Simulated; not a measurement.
**GdCd2: exchange against strain, a fit and a prediction**

One exchange coupling of GdCd2 was computed for several values of isotropic strain. Fit a simple law to all rows but one, and predict the row left out.

Calculated with an electronic-structure code; PBEsol with U = 6 eV on Gd f; plane-wave spin-polarised DFT, collinear, default PAW files, exchange couplings from one run's states.

### 1. The starting structure

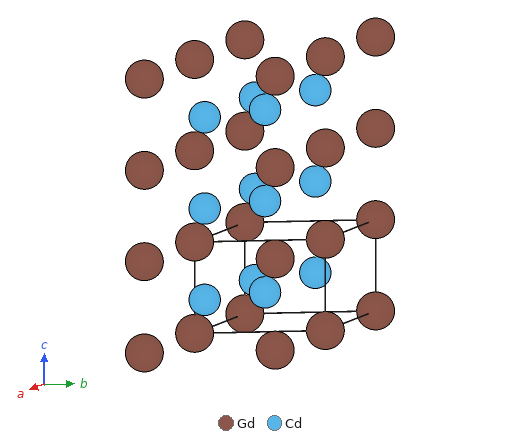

The cell as given, slightly off an axis (gadolinium brown, cadmium blue). 2×1×3 cells are drawn. Some periodic images of atoms are drawn too.

### 2. The reference run

input.yaml reads:

```yaml
crystal:
  lattice:
    - [4.9646396048, 0.0, 0.0]
    - [-2.4823198024, 4.2995040184, 0.0]
    - [0.0, 0.0, 3.4808024]
  atoms:
    - { symbol: Gd, position: [0.0, 0.0, 0.0], spin: 7.3 }
    - { symbol: Cd, position: [0.66666667, 0.33333333, 0.5] }
    - { symbol: Cd, position: [0.33333333, 0.66666667, 0.5] }
magnetization:
  spin_polarized: true
kpoints:
  mp_grid: { grid: [10, 10, 12] }
  band_path:
    path:
      - [0.0, 0.0, 0.0]
      - [0.5, 0.0, 0.0]
      - [0.3333333333, 0.3333333333, 0.0]
      - [0.0, 0.0, 0.0]
      - [0.0, 0.0, 0.5]
      - [0.5, 0.0, 0.5]
      - [0.3333333333, 0.3333333333, 0.5]
    npoints: 11
hamiltonian:
  xc: pbesol
  hubbard:
    sites: [{ species: Gd, l: f, u_eff: 6.0 }]
    projectors: ortho-atomic
scf:
  occupations: { method: fermi_dirac, width: 0.1 }
  lower_state_search: "off"
output:
  write_bands: true
  eigenstates:
    nscf_kmesh: { grid: [10, 10, 12] }
    top_band: c87
    exchange_couplings: { magnetic: [{ species: Gd }] }
checkpoint:
  read: ground.run
```

Run with:

```sh
> dft run input.yaml --threads 4 --pin off --max-ram 8192MiB --backend cpu --events-out ev --progress --plain --runs-dir out
```

Numbers of over 12 decimals in the logs are rounded to 6 here.

Output:

```text
[...]
k-point 1 ↑: bands = [... 25 lower, 5.3511, 5.3811, 5.5178, 5.5178, 6.3406, 12.6716, 12.6716, 13.0758, ... 7 higher]
  k-point 2 ↑: bands = [... 25 lower, 5.3330, 5.4492, 5.4985, 5.4985, 6.6749, 12.9940, 12.9940, 13.4440, ... 7 higher]
  k-point 97 ↓: bands = [... 25 lower, 13.3782, 13.9506, 16.2870, 16.3178, 16.3375, 16.3712, 16.4196, 16.5064, ... 7 higher]
Occupation matrices written to <dir>
[key lines of the parts left out:]
SCF converged after 2 iterations
Magnetization: 7.6577 μB (32.8288 up, 25.1712 down)
Free energy (F): -25597.037057 eV
Fermi energy:    13.692785 eV
```

Elapsed: 10 min, on 4 threads of Arm Neoverse V1, shared host; peak memory 3.2 GiB.

The state is ferromagnetic, the couplings are taken by the formula for constrained moments, and E = −Σ J_ij e_i·e_j over ordered pairs of unit vectors. The series follows the Gd–Gd pairs at 3.48 Å that are the strongest in this run. The other runs scale the cell and the atoms with it by 1 + ε, without relaxing, and converge the same order anew.

### 3. The series

| strain ε (%) | J (meV) | mean-field temperature (K) | largest moment (μB) | cheapest rotation on the mesh | gap |
| --- | --- | --- | --- | --- | --- |
| -4 | 8.318 | 150 | 7.29 | not negative | none |
| -2 | ? | ? | ? | ? | ? |
| 0 | 7.144 | 143 | 7.32 | not negative | none |
| +2 | 6.644 | 140 | 7.34 | not negative | none |

The cheapest rotation is the lowest energy of a small turn of the moments; a negative one marks a state that is not the lowest by its couplings. Wanted: J at strain ε = -2 %.

### 4. The fit

J is a net of several terms, and no law is assured; as a first guess try a power of the distance, |J| ∝ d^(−n), a straight line of ln|J| against ln(1 + ε): ln|J| = a + b ln(1 + ε), with n = −b.

| x = ln(1 + ε) | y = ln\|J\| | x − x̄ | y − ȳ | fit |
| --- | --- | --- | --- | --- |
| -0.04082 | 2.118 | -0.0338 | 0.126 | 2.118 |
| 0 | 1.966 | 0.00701 | -0.0265 | 1.967 |
| 0.01980 | 1.894 | 0.0268 | -0.0991 | 1.893 |

With x̄ = -0.007006 and ȳ = 1.993, least squares gives b = Σ(x − x̄)(y − ȳ)/Σ(x − x̄)² = -3.710 and a = ȳ − b x̄ = 1.967. At x = -0.02020 the line gives y = 2.042, so J = 7.70 meV.

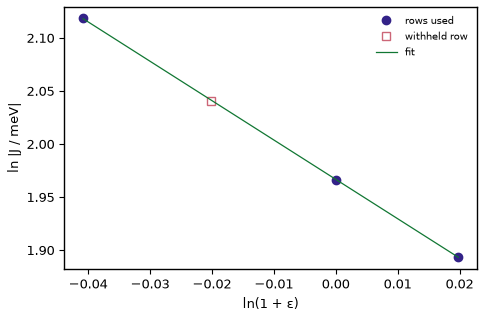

The straight-line fit, with the withheld run beside it.

### 5. Outcome

```yaml
j_predicted_by_the_fit: 7.70 meV
j_of_the_withheld_run: 7.70 meV
mean_field_temperature_of_the_withheld_run: 147 K
largest_moment_of_the_withheld_run: 7.30 μB
its_cheapest_rotation_and_gap: not negative, none
```

In words: The fit predicts 7.70 meV, and the withheld run gave 7.70 meV: a miss of under 1 %. The line holds the rows used within 1 % of J. The mean exponent is n = 3.7; between neighbouring rows it runs from 3.7 to 3.7. In 4 of the 4 runs the program gave no Tyablikov temperature (unstable interpolation and mean unsettled).

**Limits.** Computed site moments are counted inside spheres whose size follows the cell. Atoms were strained with the cell and not relaxed. Couplings of f moments are uncertain: rigid ones can be several times the constrained ones, and both can miss. Temperatures are mean-field values for classical spins, which lie above the model's own transition. Against total energies, these couplings put the other orders at 10 meV («antiferro q=(0,1/2,0) +−», self-consistent 9.0), 31 meV («antiferro q=(0,1/2,1/2) +−», self-consistent 38) and 38 meV («antiferro q=(0,0,1/2) +−», self-consistent 45) a magnetic atom above «ferro +» (free energies at a smearing of 0.1 eV; pairs out to 11.1 Å, the last 1 Å of which moves the sums by up to 3.6 meV; q in fractions of the reciprocal vectors of the smallest cell). The cell is a computed entry of a database, at its computed volume; whether it is the phase that this substance takes at low temperature was not checked, so the results belong to this structure alone. The program's own search for lower states was off in the run that this rests on. The 4f shell is half filled, so it carries no orbital moment to first order.

[Logs and program files are shortened in this print: banners, set-up blocks, solver, clock and traceback lines can be left out without a mark of their own.]

[Logs are printed without paths, hosts, clocks, repeated set-up lines and the standing remarks that a program may print on its own settings, such as how far it seeks lower states.]

[Hosts, paths, dates, database ids (printed as entryN), source tags and the programs' standing remarks are cut or masked in the printed files.]

[Where a cell is said to come from a database of computed structures, the database is the Materials Project.]
